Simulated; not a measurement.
# Sn9O16 (charge +2): single-point calculation

System: Sn9O16 (defect cell, 25 atoms in the cell, total charge +2).
Method: DFT, PBE, plane waves, PAW, no spin polarisation.

The structure derives from a Materials Project entry. Figures and captions count atoms from 1; the log counts them from 0 in places.

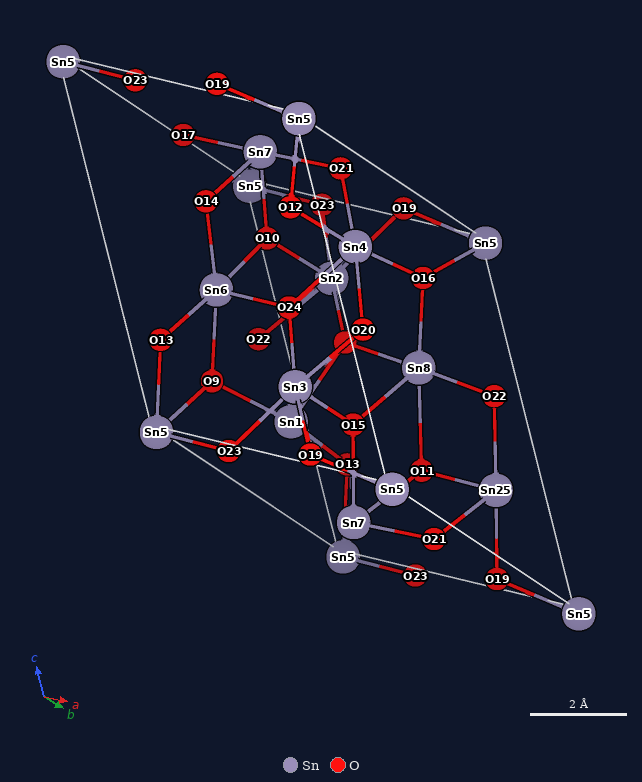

**Figure 1.** The structure (ball-and-stick view of the cell of the calculation, seen at an oblique angle; atoms are numbered from 1 in the order of the input). An atom can appear more than once, as a periodic image.

### Input file
```yaml
crystal:
  lattice:
    - [-4.8271903414, -4.8271903414, 0.0]
    - [4.8271903414, -4.8271903414, 0.0]
    - [0.0, 4.8271903414, 6.4763045005]
  atoms:
    - { symbol: Sn, position: [0.2179275984, 0.596885733, 0.2434793087] }
    - { symbol: Sn, position: [0.3674236296, 0.8769976823, 0.7471824981] }
    - { symbol: Sn, position: [0.5925048007, 0.1457015939, 0.2434792624] }
    - { symbol: Sn, position: [0.8637142424, 0.3732860346, 0.7397603675] }
    - { symbol: Sn, position: [-0.0022340442, 0.0261852307, -0.0108519215] }
    - { symbol: Sn, position: [0.2520703311, 0.280521738, 0.4978244091] }
    - { symbol: Sn, position: [0.4777145534, 0.4657155637, -0.0326596675] }
    - { symbol: Sn, position: [0.7538606532, 0.741876669, 0.5196426949] }
    - { symbol: O, position: [0.0936399392, 0.3295585966, 0.2434770288] }
    - { symbol: O, position: [0.332332298, 0.5754146043, 0.7481853164] }
    - { symbol: O, position: [0.5962142049, 0.8178301325, 0.2434865727] }
    - { symbol: O, position: [0.8275700952, 0.0707458692, 0.7388167616] }
    - { symbol: O, position: [0.1654065893, 0.9638455581, 0.2435055107] }
    - { symbol: O, position: [0.3879270461, 0.1629291077, 0.7183290279] }
    - { symbol: O, position: [0.6013960592, 0.4441615122, 0.2434786086] }
    - { symbol: O, position: [0.9130791671, 0.6881099724, 0.7686892892] }
    - { symbol: O, position: [0.1792103152, 0.4216206558, -0.0478002634] }
    - { symbol: O, position: [0.4705144355, 0.7128646374, 0.5347679871] }
    - { symbol: O, position: [0.7038280001, -0.0255816382, 0.0203612996] }
    - { symbol: O, position: [0.9269664901, 0.197487145, 0.4666818653] }
    - { symbol: O, position: [0.7824668325, 0.5214881707, -0.0118097463] }
    - { symbol: O, position: [0.0377560785, 0.776920921, 0.498859486] }
    - { symbol: O, position: [0.2985327554, 0.0319763019, -0.0129531524] }
    - { symbol: O, position: [0.5549502627, 0.2884112045, 0.4999006574] }
    - { symbol: Sn, position: [0.8962178654, 0.8380502667, 0.2434538182] }
  host:
    lattice:
      - [4.8271903414, 0.0, 0.0]
      - [0.0, 4.8271903414, 0.0]
      - [0.0, 0.0, 3.2381522502]
    atoms:
      - { symbol: Sn, position: [0.5, 0.5, 0.5] }
      - { symbol: Sn, position: [0.0, 0.0, 0.0] }
      - { symbol: O, position: [0.1934234768, 0.8065765232, 0.5] }
      - { symbol: O, position: [0.8065765232, 0.1934234768, 0.5] }
      - { symbol: O, position: [0.3065765232, 0.3065765232, 0.0] }
      - { symbol: O, position: [0.6934234768, 0.6934234768, 0.0] }
total_charge: 2
basis:
  ecutwfc: 420
  xc_grid: 2
kpoints:
  mp_grid: { grid: [4, 4, 4], shift: [0.0, 0.0, 0.0] }
hamiltonian:
  xc: pbe
scf:
  occupations: { method: gaussian, width: 0.01 }
  initial_density: { chi_scale: 0.3 }
output:
  forces: true
  eigenvalues: true
```

Run on 4 threads of AMD EPYC (Zen 5), 160 GiB of memory available, shared host.

Launched with:
```bash
dft run input.yaml --threads 4 --pin off --max-ram 10240MiB --backend cpu --events-out ev --progress --plain --runs-dir out
```

### Log
```
Engine: dft, x86_64-unknown-linux-gnu
Pseudopotentials: kind: paw
Pseudopotential: Sn, paw, valence charge 14, recommended cutoff 420 eV (normal), Sn.paw
Pseudopotential: O, paw, valence charge 6, recommended cutoff 420 eV (normal), O.paw
Functional definition: PBE
  parameter kappa = 0.804
  parameter beta = 0.06672455060314922
  exchange = pbe_x(kappa = kappa, mu = beta*pi^2/3)
  correlation = pbe_c(beta = beta)
Crystal: 25 atoms, lattice volume = 301.819 Å³
Basis set: ecut = 420 eV, 5921 PW (Γ), exchange–correlation on 96×96×108 points (8 copies of the dense FFT grid, shifted against one another)
Bands: 135, of which v1, the nominal top of the filled ones, is band 110 counted from 1 (109 counted from 0)
Symmetry: 1 space group operations
Space group: P1 (ITA 1), of the structure as read, at distance tolerance 6.7e-5 Å
k-points: 36 of 64 (time reversal used)
Non-local potential: Sn, projectors of the file, l = 0: 2, l = 1: 2, l = 2: 2, l = 3: 2
Non-local potential: O, projectors of the file, l = 0: 2, l = 1: 2, l = 2: 1
PAW form: soft (Blöchl's): semilocal exchange-correlation on the pseudo side does not see the compensation charge
PAW one-centre angular grid: Sn, 590 points (default); XC on 64 Gauss nodes
PAW one-centre angular grid: O, 110 points (default); XC on 64 Gauss nodes
Initial density: superposition of atomic densities (chi_scale 0.3, normalization cell, long waves kept (reshape's long-wave potential 0.44 eV rms))
Initial wavefunctions: pseudopotential atomic-orbital guess
Functional: x = pbe(κ = 0.804, μ = 0.2195149727645171), c = pbe(β = 0.06672455060314922)
SCF iter   1: F=—  HF=-63385.594747 eV  |F-HF|=—  |Δ(HF+E_count)|=         —  Δρ=2.53e-1  dr2=2.17e2  ethr=3.10e-3  ⟨swp⟩=6.1  Hψ=19736  notcnv=0  defer=400
preconditioner: auto → Resta (q_TF=auto, 2.588 Å⁻¹)  ε∞=3.3  [insulator: Δε(μ)=0.091 eV  Ē_g=19.926 eV  σ=0.010 eV  W_gap=1.00  n_scr=84 (ndim 8)  ℏωp=30.2 eV  f_vac=0.006  D(μ)=0.00/eV (n_scr^D=0)  ε∞_Penn≈3.3]
SCF iter   2: F=—  HF=-63327.828294 eV  |F-HF|=—  |Δ(HF+E_count)|=    5.78e1  Δρ=8.58e-2  dr2=3.14e1  ethr=3.10e-3  ⟨swp⟩=4.5  Hψ=11311  notcnv=0  defer=635
SCF iter   3: F=—  HF=-63315.931168 eV  |F-HF|=—  |Δ(HF+E_count)|=    1.19e1  Δρ=1.81e-2  dr2=1.76e0  ethr=3.10e-3  ⟨swp⟩=3.2  Hψ=10090  notcnv=0  defer=633
SCF iter   4: F=—  HF=-63314.905738 eV  |F-HF|=—  |Δ(HF+E_count)|=    1.03e0  Δρ=3.88e-3  dr2=3.03e-2  ethr=7.99e-4  ⟨swp⟩=4.1  Hψ=9558  notcnv=0  defer=628
SCF iter   5: F=—  HF=-63314.910425 eV  |F-HF|=—  |Δ(HF+E_count)|=   4.69e-3  Δρ=1.12e-3  dr2=4.81e-3  ethr=1.38e-5  ⟨swp⟩=3.0  Hψ=8759  notcnv=0  defer=340
automatic band count: iteration 5 solves 127 bands in place of 135: the levels show a gap, and the empty bands left out lie too high to hold charge; the band table lists the bands solved (type scf.n_extra_bands for more)
SCF iter   6: F=—  HF=-63314.912331 eV  |F-HF|=—  |Δ(HF+E_count)|=   1.91e-3  Δρ=2.48e-4  dr2=2.67e-4  ethr=2.19e-6  ⟨swp⟩=2.0  Hψ=6259  notcnv=0  defer=340
SCF iter   7: F=—  HF=-63314.912599 eV  |F-HF|=—  |Δ(HF+E_count)|=   2.68e-4  Δρ=8.13e-5  dr2=1.93e-5  ethr=1.21e-7  ⟨swp⟩=2.0  Hψ=7347  notcnv=0  defer=340
SCF iter   8: F=—  HF=-63314.912520 eV  |F-HF|=—  |Δ(HF+E_count)|=   7.87e-5  Δρ=2.56e-5  dr2=2.04e-6  ethr=8.79e-9  ⟨swp⟩=2.0  Hψ=8345  notcnv=0  defer=340
SCF iter   9: F=—  HF=-63314.912522 eV  |F-HF|=—  |Δ(HF+E_count)|=   2.28e-6  Δρ=5.76e-6  dr2=1.22e-7  ethr=9.28e-10  ⟨swp⟩=2.0  Hψ=8190  notcnv=0  defer=340
SCF iter  10: F=-63314.912522 eV  HF=-63314.912522 eV  |F-HF|=5.82e-11  |Δ(HF+E_count)|=   1.52e-7  Δρ=1.92e-6  dr2=1.07e-8  ethr=4.55e-11  ⟨swp⟩=15.2  Hψ=21181  notcnv=0
SCF 1 converged in 10 iterations: F = -63314.912522 eV  dr2 = 1.07e-8
  greatest PAW one-centre occupation: 0.996 electrons in one spin orbital (limit 2), on the Sn atom at site 6 (counted from 0), in its partial waves of l = 2
```

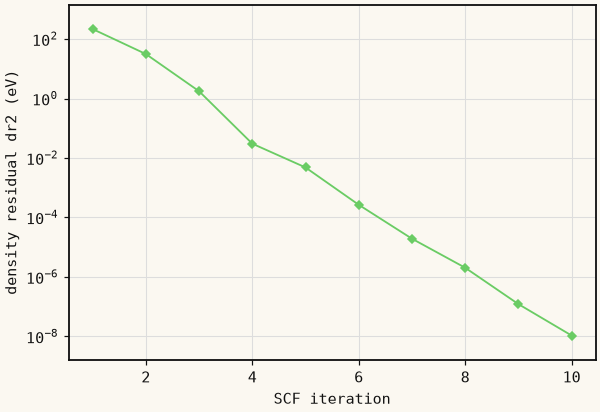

**Figure 2.** Convergence of the self-consistent field: density residual dr2 against the SCF iteration. The residual falls at every step.

```
SCF converged after 10 iterations
Free energy (F): -63314.912522 eV
Harris-Foulkes:  -63314.912522 eV  (|F-HF|=5.82e-11)
Internal energy: -63314.912522 eV  (E = F + TS)
E sigma→0 (E₀):  -63314.912522 eV
Fermi energy:    12.647453 eV
--- Per-component energies (eV) ---
  E_band       = -439.080010
  E_kinetic    = 4498.736614
  E_local      = -11900.560505  (includes V_loc(G=0)·N_el)
  E_nonlocal   = 500.977924
  E_hartree    = 6350.821365
  E_xc         = -4588.435370
  E_vxc        = -2333.587155  (∫ρ·V_xc dr)
  E_paw        = -39844.958143  (= ΣΔE_a)
  E_vpaw       = -3906.326927  (= ΣTr[D̂ρ^β])
  E_aug_tail   = 0.038794  (compensation charges beyond the density's cutoff)
  E_ewald      = -18331.533202
  E_smearing   = -0.000000  (= −TS)
  E_closure    = 0.000000  (closes the sum)
  E_deformation_potential = 36.784811  (in the stress; not in F)
  Σ components = -63314.912522   (vs F -63314.912522, Δ=0.00e0)
--- Forces (eV/Å), atoms counted from 1 ---
  atom   1  Sn     0.00601912     0.00223787     0.00085449
  atom   2  Sn     0.00172589     0.00238199    -0.01247048
  atom   3  Sn     0.00070163     0.00073110     0.00145872
  atom   4  Sn     0.00211809     0.00496175     0.01391713
  atom   5  Sn    -0.00014640     0.00007984     0.02214938
  atom   6  Sn    -0.00260123    -0.00002214    -0.02143287
  atom   7  Sn     0.00349484    -0.00379940    -0.00704814
  atom   8  Sn     0.00433098    -0.00469402     0.00804954
  atom   9  O     -0.01015579     0.03939322     0.00154111
  atom  10  O      0.00216655     0.00600417    -0.00299426
  atom  11  O      0.00128046    -0.00209210    -0.00053800
  atom  12  O     -0.00042343     0.00694336     0.00210910
  atom  13  O      0.04043492    -0.04567599    -0.00093005
  atom  14  O      0.00382743    -0.00354328    -0.00051870
  atom  15  O     -0.03033337    -0.01176799     0.00141258
  atom  16  O      0.00366993    -0.00365144    -0.00251570
  atom  17  O     -0.01541011    -0.00780255    -0.03191480
  atom  18  O     -0.01258909    -0.00585404     0.03178556
  atom  19  O      0.01418218    -0.01010784    -0.00245625
  atom  20  O      0.01704139    -0.01422642    -0.00037571
  atom  21  O      0.01208197     0.03220062    -0.01764281
  atom  22  O      0.00923573     0.03204033     0.01428059
  atom  23  O     -0.01039598    -0.00586428    -0.00295635
  atom  24  O     -0.01000680    -0.00544005     0.00400481
  atom  25  Sn    -0.03011055    -0.00231838     0.00223110
  max |Σ_I F_I| component: 1.38e-4 eV/Å
--- Band table (eV; the first three rows and the last of 36) ---
  k-point 0: bands = ["-11.0870", "-10.8175", "-10.7967", "-10.7427", "-10.6431", "-10.5400", "-10.5248", "-10.4314", "-10.4119", "-10.3779", "-10.3420", "-10.2938", "-10.2618", "-10.2491", "-10.2084", "-10.1394", "-10.0609", "-10.0284", "-9.9961", "-9.9619", "-9.9384", "-9.9101", "-9.8802", "-9.8425", "-9.8400", "-9.8351", "-9.8092", "-9.7998", "-9.7932", "-9.7798", "-9.7705", "-9.7649", "-9.7455", "-9.7382", "-9.7293", "-9.7197", "-9.7113", "-9.6992", "-9.6861", "-9.6735", "-9.6412", "-9.4853", "-9.4744", "-9.3496", "-9.2350", "-8.8401", "-7.5435", "-7.2354", "-7.1522", "-7.1147", "-6.9639", "-6.9030", "-6.8410", "-6.8312", "-6.7016", "-6.6698", "-6.1899", "-6.1802", "-5.8134", "-5.6033", "-5.2808", "2.0640", "2.7695", "2.9347", "3.1138", "3.2134", "3.3558", "3.5149", "3.8750", "5.2528", "5.3331", "5.4631", "5.8148", "5.8498", "5.9536", "6.2155", "6.2775", "6.4210", "6.4963", "6.5858", "6.6888", "6.8129", "6.8783", "6.9755", "7.0571", "7.2867", "7.3017", "7.3428", "7.3942", "7.6030", "7.7868", "7.8440", "8.0813", "8.1133", "8.1459", "8.4284", "8.6490", "8.7233", "8.7469", "8.7914", "8.9068", "8.9314", "9.0549", "9.0847", "9.1340", "9.2194", "9.4337", "9.4910", "9.5153", "10.3993", "12.9064", "14.1869", "14.4349", "14.4861", "14.8638", "14.9270", "15.0851", "15.6988", "15.9041", "15.9408", "17.2918", "17.5506", "17.7727", "18.2083", "18.3873", "18.6334", "19.3611"]
  k-point 1: bands = ["-11.0560", "-10.8542", "-10.7670", "-10.7574", "-10.6305", "-10.5821", "-10.5623", "-10.5034", "-10.3943", "-10.3608", "-10.3114", "-10.2836", "-10.2438", "-10.2178", "-10.1634", "-10.1439", "-10.0625", "-10.0148", "-9.9980", "-9.9796", "-9.9392", "-9.9242", "-9.8911", "-9.8707", "-9.8411", "-9.8094", "-9.7935", "-9.7914", "-9.7877", "-9.7819", "-9.7734", "-9.7631", "-9.7438", "-9.7421", "-9.7255", "-9.7151", "-9.7118", "-9.7014", "-9.6975", "-9.6866", "-9.6136", "-9.4893", "-9.4755", "-9.3470", "-9.2348", "-8.7490", "-7.8545", "-7.5022", "-7.3516", "-7.0166", "-6.9328", "-6.7996", "-6.7542", "-6.7407", "-6.5354", "-6.3910", "-6.2930", "-5.9481", "-5.9180", "-5.6877", "-5.3783", "2.0323", "2.3760", "2.5905", "2.6300", "3.3695", "3.8838", "4.0700", "4.1594", "5.2186", "5.3856", "5.5731", "5.6247", "5.7447", "6.0806", "6.1354", "6.2980", "6.4369", "6.5232", "6.6783", "6.7959", "6.8901", "6.9400", "7.0428", "7.1124", "7.2217", "7.3016", "7.3876", "7.4076", "7.4980", "7.6554", "7.6859", "7.8732", "7.9348", "8.2470", "8.2723", "8.4737", "8.5773", "8.6896", "8.7658", "8.8665", "8.9631", "9.0255", "9.0837", "9.1408", "9.2600", "9.4632", "9.4905", "9.5424", "11.1582", "12.8896", "14.0276", "14.3346", "14.3781", "14.6156", "14.6878", "15.1889", "15.6811", "16.2689", "16.4694", "17.1685", "17.3041", "17.6053", "18.2035", "18.3342", "18.6968", "18.9832"]
  k-point 2: bands = ["-11.0251", "-10.8592", "-10.7807", "-10.7675", "-10.6809", "-10.5843", "-10.5688", "-10.4295", "-10.3999", "-10.3650", "-10.3330", "-10.3038", "-10.2666", "-10.1999", "-10.1978", "-10.0856", "-10.0515", "-10.0188", "-9.9804", "-9.9769", "-9.9476", "-9.9038", "-9.8849", "-9.8512", "-9.8498", "-9.8241", "-9.8177", "-9.7914", "-9.7899", "-9.7822", "-9.7631", "-9.7607", "-9.7512", "-9.7418", "-9.7249", "-9.7163", "-9.7128", "-9.7086", "-9.6897", "-9.6683", "-9.5996", "-9.4855", "-9.4814", "-9.3451", "-9.2343", "-8.5452", "-8.2852", "-7.5544", "-7.4625", "-6.9975", "-6.8775", "-6.8568", "-6.7058", "-6.5172", "-6.4649", "-6.3143", "-6.1250", "-6.0507", "-5.8361", "-5.6465", "-5.6074", "2.0068", "2.1195", "2.3553", "2.4978", "3.2353", "4.2481", "4.4296", "4.8482", "4.9307", "5.4503", "5.5981", "5.6995", "5.8975", "5.9344", "6.0854", "6.2716", "6.3717", "6.3992", "6.5911", "6.6534", "6.7415", "7.0670", "7.0983", "7.1852", "7.2572", "7.2973", "7.3742", "7.5244", "7.5646", "7.6182", "7.6796", "7.8227", "7.8400", "8.1244", "8.1433", "8.2753", "8.6134", "8.7093", "8.7997", "8.8330", "8.9291", "9.0400", "9.0613", "9.2043", "9.2654", "9.4107", "9.4727", "9.4844", "11.9113", "13.1050", "13.5728", "13.8476", "14.2782", "14.4808", "14.4853", "15.4403", "15.8688", "16.5005", "16.9120", "17.1322", "17.4735", "17.7889", "18.1090", "18.1695", "18.1764", "18.3252"]
  k-point 35: bands = ["-11.0363", "-10.9565", "-10.8464", "-10.7150", "-10.6726", "-10.6222", "-10.6023", "-10.5628", "-10.4383", "-10.3887", "-10.2730", "-10.2071", "-10.1852", "-10.1155", "-10.1002", "-9.9904", "-9.9856", "-9.9789", "-9.9595", "-9.9444", "-9.9229", "-9.9202", "-9.8872", "-9.8438", "-9.8436", "-9.8351", "-9.8341", "-9.7827", "-9.7804", "-9.7740", "-9.7622", "-9.7607", "-9.7469", "-9.7422", "-9.7250", "-9.7184", "-9.7153", "-9.7066", "-9.6942", "-9.6633", "-9.6265", "-9.4966", "-9.4717", "-9.3371", "-9.2334", "-8.2165", "-7.9990", "-7.8781", "-7.6644", "-7.5290", "-7.4359", "-7.4197", "-7.3570", "-6.1700", "-6.1285", "-6.0450", "-5.9452", "-5.6484", "-5.6251", "-5.5436", "-5.3911", "2.5004", "2.8738", "3.3458", "3.4154", "3.6954", "3.7149", "3.7546", "3.8795", "4.2310", "4.7030", "4.7266", "4.9292", "5.0251", "5.2859", "5.4963", "5.6917", "6.0246", "6.3766", "6.5318", "6.7363", "6.8881", "6.9239", "6.9310", "7.2299", "7.2339", "7.4885", "7.6712", "7.7991", "8.1352", "8.1684", "8.2751", "8.3052", "8.4324", "8.4504", "8.5651", "8.5678", "8.6495", "8.6814", "8.7126", "8.7919", "8.8051", "9.0405", "9.1178", "9.1634", "9.2518", "9.4543", "9.4800", "9.5956", "12.4526", "13.6839", "13.9585", "14.3514", "14.6936", "14.9074", "14.9203", "15.3969", "15.6522", "16.2186", "16.5882", "16.9374", "17.2698", "17.6943", "17.7115", "17.9940", "18.2371", "18.4225"]
```

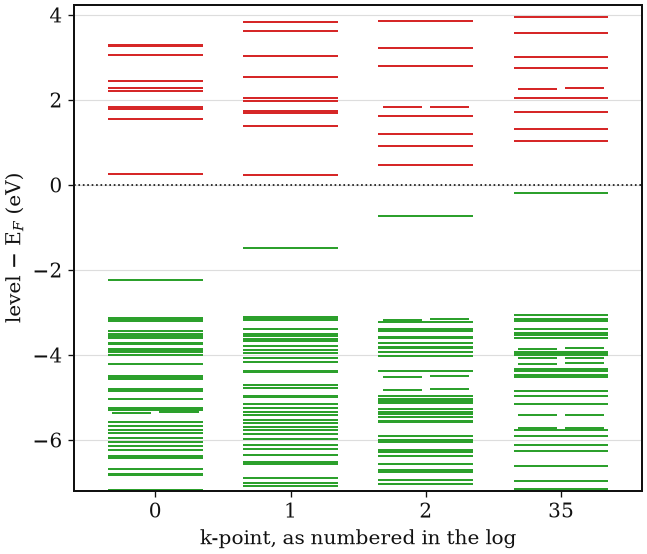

**Figure 3.** Kohn–Sham levels near the Fermi level (dotted) at the few k-points that the log prints; levels within 0.02 eV of each other stand side by side. Among these points the highest filled and lowest empty levels are 0.44 eV apart; the gap on the full mesh, 0.39 eV, has an edge at a point that isn't printed.

### Key numbers

```tsv
quantity	value
outcome	converged
electrons treated	220
free energy	−63314.9125 eV
Fermi energy	12.647 eV
gap on the k-point mesh	0.39 eV
largest force (length of the vector)	0.061 eV/Å
wall time	20 s (CPU time 78 s)
peak memory	1.8 GiB
```

Settings chosen away from the usual ones: kpoints.mp_grid.grid set to [4, 4, 4] (from [3, 3, 3]); scf.initial_density.chi_scale set to 0.3. The cell is charged and computed with a neutralising background, so its energy and pressure depend on the cell and aren't those of a real crystal.
